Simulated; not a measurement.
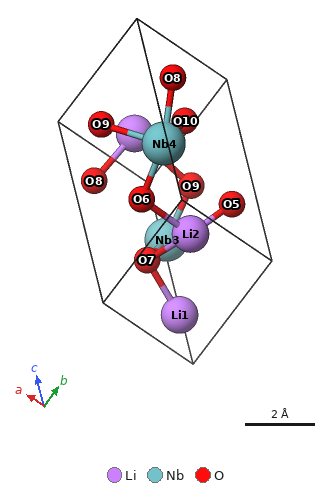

Figure 1. The structure (ball-and-stick view of the cell of the calculation, set on other vectors, seen at an oblique angle; atoms are numbered from 1 in the order of the input).

## LiNbO3: single-point calculation

LiNbO3 (10 atoms in the cell), computed with DFT LDA, scalar-relativistic, plane waves, PAW, PAW set soft_1, no spin polarisation.

The structure derives from an entry of the Crystallography Open Database. Figures and captions count atoms from 1; the log counts them from 0 in places.

### What the program printed
```
Warning: [file] the record states the generating functional pbe (its physics header spells it `PBE`), which answers neither for hamiltonian.xc's functional nor for the lda family's — results may be inconsistent (PPs are generated against a specific XC)
Warning: [file] the record states the generating functional pbe (its physics header spells it `PBE`), which answers neither for hamiltonian.xc's functional nor for the lda family's — results may be inconsistent (PPs are generated against a specific XC)
Warning: [file] the record states the generating functional pbe (its physics header spells it `PBE`), which answers neither for hamiltonian.xc's functional nor for the lda family's — results may be inconsistent (PPs are generated against a specific XC)
Engine: dft, aarch64-unknown-linux-gnu
Pseudopotentials: kind: paw
Pseudopotential: Li, paw, valence charge 3, recommended cutoff 420 eV (normal), [file]
Pseudopotential: Nb, paw, valence charge 13, recommended cutoff 420 eV (normal), [file]
Pseudopotential: O, paw, valence charge 6, recommended cutoff 420 eV (normal), [file]
Functional definition: SPW92
  exchange = slater_x
  correlation = pw_c
Crystal: 10 atoms, lattice volume = 105.900 Å³
Basis set: ecut = 520 eV, 2849 PW (Γ)
Bands: 44, of which v1, the nominal top of the filled ones, is band 34 counted from 1 (33 counted from 0)
Symmetry: 1 space group operations
Space group: P1 (ITA 1), of the structure as read, at distance tolerance 4.7e-5 Å
k-points: 112 of 216 (time reversal used)
Non-local potential: Li, projectors of the file, l = 0: 3, l = 1: 2, l = 2: 1
Non-local potential: Nb, projectors of the file, l = 0: 3, l = 1: 2, l = 2: 2, l = 3: 1
Non-local potential: O, projectors of the file, l = 0: 2, l = 1: 2, l = 2: 1
PAW form: soft (Blöchl's): semilocal exchange-correlation on the pseudo side does not see the compensation charge
PAW frozen core: Nb, regenerated for the run's functional, and the local potential with it (the file was generated under x = pbe(κ = 0.804, μ = 0.2195149727645171), c = pbe(β = 0.06672455060314922))
PAW frozen core: O, regenerated for the run's functional, and the local potential with it (the file was generated under x = pbe(κ = 0.804, μ = 0.2195149727645171), c = pbe(β = 0.06672455060314922))
PAW one-centre angular grid: Li, 110 points (default); XC on 64 Gauss nodes
PAW one-centre angular grid: Nb, 590 points (default); XC on 64 Gauss nodes
PAW one-centre angular grid: O, 110 points (default); XC on 64 Gauss nodes
Initial density: superposition of atomic densities (chi_scale 0.1, normalization cell, long waves kept (reshape's long-wave potential 0.03 eV rms))
Initial wavefunctions: pseudopotential atomic-orbital guess
Functional: x = slater, c = lda
SCF iter   1: F=—  HF=-12631.495035 eV  |F-HF|=—  |Δ(HF+E_count)|=         —  Δρ=8.71e-2  dr2=7.98e0  ethr=3.10e-3  ⟨swp⟩=6.1  Hψ=20035  notcnv=0
preconditioner: auto → Resta (q_TF=auto, 2.534 Å⁻¹)  ε∞=5.0  [insulator: Δε(μ)=3.642 eV  Ē_g=12.453 eV  σ=0.050 eV  W_gap=1.00  n_scr=26 (ndim 8)  ℏωp=25.0 eV  f_vac=0.000  D(μ)=0.00/eV (n_scr^D=0)  ε∞_Penn≈5.0]
SCF iter   2: F=—  HF=-12630.129679 eV  |F-HF|=—  |Δ(HF+E_count)|=    1.37e0  Δρ=4.14e-2  dr2=1.88e0  ethr=3.10e-3  ⟨swp⟩=2.0  Hψ=9188  notcnv=0  defer=444
SCF iter   3: F=—  HF=-12629.691495 eV  |F-HF|=—  |Δ(HF+E_count)|=   4.38e-1  Δρ=7.97e-3  dr2=8.02e-2  ethr=2.77e-3  ⟨swp⟩=2.0  Hψ=7063  notcnv=0  defer=444
SCF iter   4: F=—  HF=-12629.674346 eV  |F-HF|=—  |Δ(HF+E_count)|=   1.71e-2  Δρ=1.66e-3  dr2=4.10e-3  ethr=1.18e-4  ⟨swp⟩=2.4  Hψ=8313  notcnv=0  defer=445
SCF iter   5: F=—  HF=-12629.674128 eV  |F-HF|=—  |Δ(HF+E_count)|=   2.17e-4  Δρ=3.67e-4  dr2=2.14e-4  ethr=6.03e-6  ⟨swp⟩=2.4  Hψ=7334  notcnv=0  defer=445
SCF iter   6: F=—  HF=-12629.674111 eV  |F-HF|=—  |Δ(HF+E_count)|=   1.79e-5  Δρ=1.22e-4  dr2=1.42e-5  ethr=3.15e-7  ⟨swp⟩=2.2  Hψ=6426  notcnv=0  defer=445
SCF iter   7: F=—  HF=-12629.674275 eV  |F-HF|=—  |Δ(HF+E_count)|=   1.65e-4  Δρ=3.41e-5  dr2=1.36e-6  ethr=2.08e-8  ⟨swp⟩=2.0  Hψ=7067  notcnv=0  defer=445
SCF iter   8: F=-12629.674275 eV  HF=-12629.674275 eV  |F-HF|=2.96e-8  |Δ(HF+E_count)|=   8.53e-8  Δρ=7.50e-6  dr2=9.99e-8  ethr=1.47e-10  ⟨swp⟩=14.6  Hψ=35152  notcnv=0
SCF 1 converged in 8 iterations: F = -12629.674275 eV  dr2 = 9.99e-8
  greatest PAW one-centre occupation: 1.000 electrons in one spin orbital (limit 2), on the Li atom at site 1 (counted from 0), in its partial waves of l = 0
```

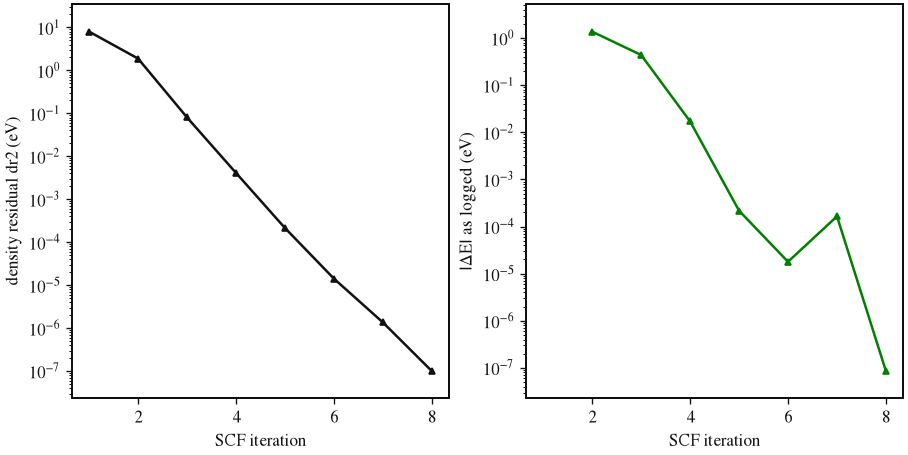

Figure 2. Convergence of the self-consistent field: density residual dr2 and size of the energy change against the SCF iteration. The residual falls at every step.

```
SCF converged after 8 iterations
Free energy (F): -12629.674275 eV
Harris-Foulkes:  -12629.674275 eV  (|F-HF|=2.96e-8)
Internal energy: -12629.674275 eV  (E = F + TS)
E sigma→0 (E₀):  -12629.674275 eV
Fermi energy:    8.593822 eV
--- Per-component energies (eV) ---
  E_band       = -544.185672
  E_kinetic    = 1795.380370
  E_local      = -4528.826233  (includes V_loc(G=0)·N_el)
  E_nonlocal   = 478.208117
  E_hartree    = 1610.170433
  E_xc         = -772.715405
  E_vxc        = -970.916699  (∫ρ·V_xc dr)
  E_paw        = -6898.769825  (= ΣΔE_a)
  E_vpaw       = -538.374004  (= ΣTr[D̂ρ^β])
  E_aug_tail   = 0.001503  (compensation charges beyond the density's cutoff)
  E_ewald      = -4314.556151
  E_core_change = 1.432916  (= ΣΔE_core)
  E_smearing   = -0.000000  (= −TS)
  E_closure    = 0.000000  (closes the sum)
  Σ components = -12629.674275   (vs F -12629.674275, Δ=0.00e0)
--- Forces (eV/Å), atoms counted from 1 ---
  atom   1  Li    -0.83133819     0.33191897     1.09418545
  atom   2  Li     2.19877139    -2.97043164     1.61307545
  atom   3  Nb    -3.25385359    -1.95839355    -0.99409052
  atom   4  Nb     3.33852545     2.11746054     0.34806185
  atom   5  O     -0.98054127     3.24162299    -1.52329287
  atom   6  O      0.15081347    -0.31415471    -0.07892281
  atom   7  O      0.07814525     0.06448825    -0.24623330
  atom   8  O     -0.66988538    -0.42976473    -0.41849497
  atom   9  O     -0.48883448    -0.14211720     0.01336543
  atom  10  O      0.45819993     0.05936137     0.19228559
  max |Σ_I F_I| component: 6.07e-5 eV/Å
--- Stress (GPa, compression-positive) ---
        9.372841       3.661283       5.887319
        3.661283       1.882021      -0.874986
        5.887320      -0.874986       4.413618
  P = ⅓ Tr σ = 5.2228 GPa (52.228 kbar)
--- Band table (eV; the first three rows and the last of 112) ---
  k-point 0: bands = ["-47.0744", "-46.8276", "-34.5400", "-34.2036", "-23.8779", "-23.5201", "-23.3534", "-23.1648", "-23.0670", "-22.9967", "-10.1871", "-9.5926", "-8.6651", "-8.4807", "-8.1130", "-8.0801", "2.1795", "2.7555", "2.8931", "3.1375", "3.3472", "3.6616", "3.7375", "3.8790", "4.4524", "4.6354", "5.2578", "5.3969", "6.0262", "6.0556", "6.3785", "6.4830", "6.7497", "6.8674", "10.6059", "11.2498", "11.4122", "11.7107", "11.9868", "12.4760", "13.8448", "14.7420", "15.1515", "15.6064"]
  k-point 1: bands = ["-47.0723", "-46.8298", "-34.5400", "-34.2036", "-23.8741", "-23.5264", "-23.3438", "-23.1851", "-23.0588", "-22.9933", "-10.1013", "-9.6221", "-8.7005", "-8.5182", "-8.1195", "-8.0436", "2.2390", "2.6265", "2.8318", "2.9385", "3.1703", "3.6657", "3.8504", "4.1973", "4.3376", "4.5806", "5.3579", "5.7723", "5.9932", "6.0923", "6.2007", "6.4884", "6.6487", "6.8760", "10.6320", "11.2314", "11.4055", "11.6195", "12.0043", "12.5038", "14.0911", "14.6132", "15.1061", "15.6458"]
  k-point 2: bands = ["-47.0680", "-46.8342", "-34.5400", "-34.2038", "-23.8662", "-23.5325", "-23.3444", "-23.1985", "-23.0585", "-22.9844", "-9.9231", "-9.6509", "-8.7780", "-8.6175", "-8.1093", "-8.0023", "2.2548", "2.4419", "2.6886", "2.8000", "3.0462", "3.5459", "4.0302", "4.1444", "4.6349", "4.7795", "5.3870", "5.6982", "6.0178", "6.1752", "6.3250", "6.4369", "6.5660", "6.9024", "10.6062", "11.0280", "11.3653", "11.6035", "12.1367", "12.5117", "13.8355", "15.0845", "15.3465", "15.6797"]
  k-point 111: bands = ["-47.0742", "-46.8278", "-34.5402", "-34.2037", "-23.8798", "-23.5227", "-23.3664", "-23.1633", "-23.0573", "-22.9943", "-9.9734", "-9.6174", "-8.6106", "-8.4759", "-8.3393", "-8.1242", "2.5520", "2.8653", "2.9186", "3.0910", "3.3188", "3.6054", "3.7578", "3.8013", "4.2085", "4.9527", "5.0190", "5.2405", "5.8649", "6.0111", "6.2613", "6.3904", "6.4947", "6.8187", "10.8704", "11.0890", "11.4801", "11.9756", "12.0012", "12.4964", "14.7208", "15.1230", "15.2121", "15.5028"]
```

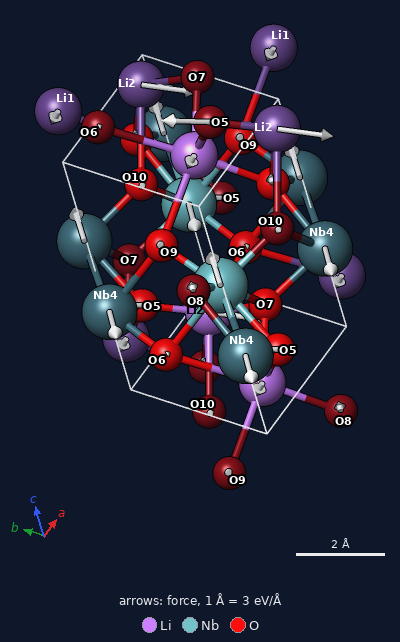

Figure 3. Forces on the atoms as white arrows (ball-and-stick view of the cell of the calculation, set on other vectors, seen at an oblique angle; neighbours outside the cell are drawn fainter; atoms are numbered from 1 in the order of the input); the smallest are left out. The largest act on Li2 (4.03 eV/Å); Nb4 (3.97 eV/Å); Nb3 (3.93 eV/Å); O5 (3.71 eV/Å), among others. The geometry is not a stationary point of this energy.

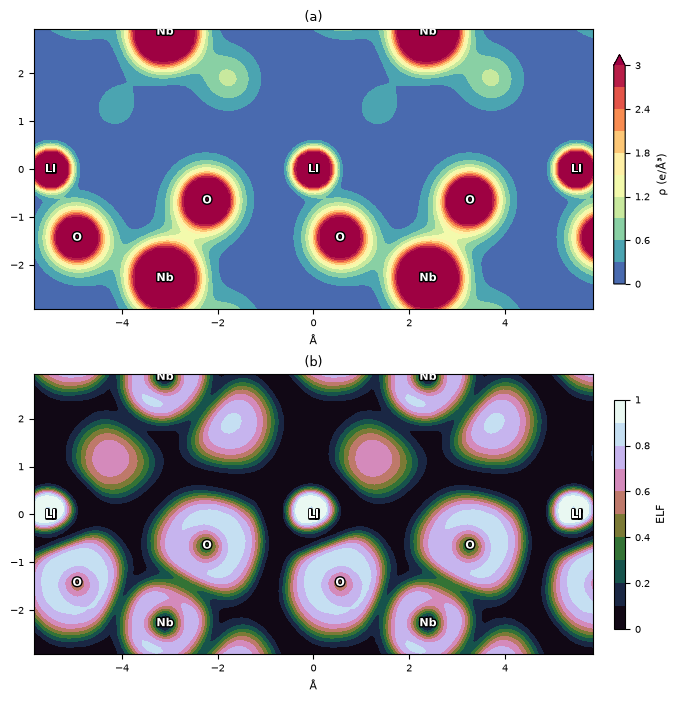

Figure 4. (a) valence pseudo-density; (b) electron localisation function on the (110) plane of the conventional cell. Li–O (1.55 Å): ρ is about 0.9 e/Å³ halfway; the ELF is about 0.65 at the midpoint. Nb–O (1.84 Å): ρ at the midpoint is about 1.3 e/Å³; the ELF peaks at about 0.80 in the valence shell of O, 0.6 Å from its nucleus, and drops to about 0.30 between the two atoms. Nb–O (2.03 Å): the density is about 0.8 e/Å³ at the midpoint; the ELF peaks at about 0.80 in the valence shell of O, 0.6 Å from its nucleus, and drops to about 0.20 between the two atoms. Away from the nuclei the density in this plane falls to 0.03 e/Å³ at its lowest. The strong features right at Li and Nb lie inside the PAW spheres (semicore, d or f shells) and say nothing about bonding. Core electrons are frozen (PAW), so the fields are smoothed inside the atomic spheres.

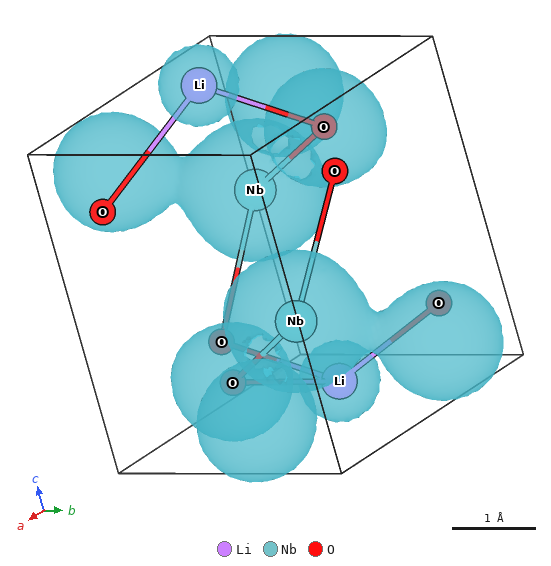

Figure 5. Isosurface of the valence charge density (pseudo) at 1 e/Å³ (cyan), seen slightly off an axis. Sticks mark near contacts. The outline is the cell set on symmetry axes. At this value the density breaks into separate islands; it holds about 70 % of the electrons treated as valence (semicore included). It is pinched off along the Li–O (1.55 Å) and Nb–Nb (2.82 Å) contacts. On the grid the lowest density along these lines, outside the cores, is 0.72 e/Å³ (Li–O, 1.55 Å), 1.3 e/Å³ (Nb–O, 1.84 Å), 0.31 e/Å³ (Nb–Nb, 2.82 Å) and 1.1 e/Å³ (Nb–O, 1.88 Å).

This output came from the following input.

### Input
```yaml
crystal:
  lattice:
    - [2.5724972167, 1.4852319606, 4.6195081888]
    - [-2.5724972167, 1.4852319606, 4.6195081888]
    - [0.0, -2.9704639211, 4.6195081888]
  atoms:
    - { symbol: Li, position: [0.3563566917, 0.2656983422, 0.388191265] }
    - { symbol: Li, position: [0.6037256391, 0.6943839886, 0.5718910657] }
    - { symbol: Nb, position: [0.1691624437, 0.1347331817, 0.1306353517] }
    - { symbol: Nb, position: [0.8324491024, 0.8668783644, 0.8709761944] }
    - { symbol: O, position: [0.5396030505, 0.9399987894, 0.2611291401] }
    - { symbol: O, position: [0.2189517368, 0.5746548324, 0.942467291] }
    - { symbol: O, position: [0.9510728701, 0.2190999605, 0.5750360095] }
    - { symbol: O, position: [0.466116101, 0.0362183432, 0.7648916812] }
    - { symbol: O, position: [0.8070690845, 0.431064319, 0.0337498417] }
    - { symbol: O, position: [0.0251442625, 0.8069208608, 0.430683142] }
basis:
  ecutwfc: 520.0
kpoints:
  mp_grid: { grid: [6, 6, 6] }
hamiltonian:
  xc: lda
  pseudopotentials: { kind: paw, paw: { folder: soft_1 } }
scf:
  occupations: { method: gaussian, width: 0.05 }
output:
  forces: true
  stress: true
  eigenvalues: true
  write_density: true
  write_potential: true
  elf: true
  volumetric_format: npy
```

Launched with:
```bash
dft run input.yaml --threads 4 --pin off --max-ram 8192MiB --backend cpu --events-out ev --progress --plain --runs-dir out
```

### Results in brief

| quantity | value |
| --- | --- |
| outcome | converged |
| space group (tolerance 0.01 Å) | P1 (1) |
| electrons treated | 68 |
| free energy | −12629.6743 eV |
| Fermi energy | 8.594 eV |
| gap on the k-point mesh | 3.10 eV |
| pressure | 5.22 GPa |
| largest force (length of the vector) | 4.032 eV/Å |
| hardware | 4 threads of Arm Neoverse V1, 24 GiB of memory available, shared host |
| wall time | 22 s (CPU time 85 s) |
| peak memory | 0.79 GiB |

### Remarks

Warnings of the run: the PAW datasets were made with another functional.
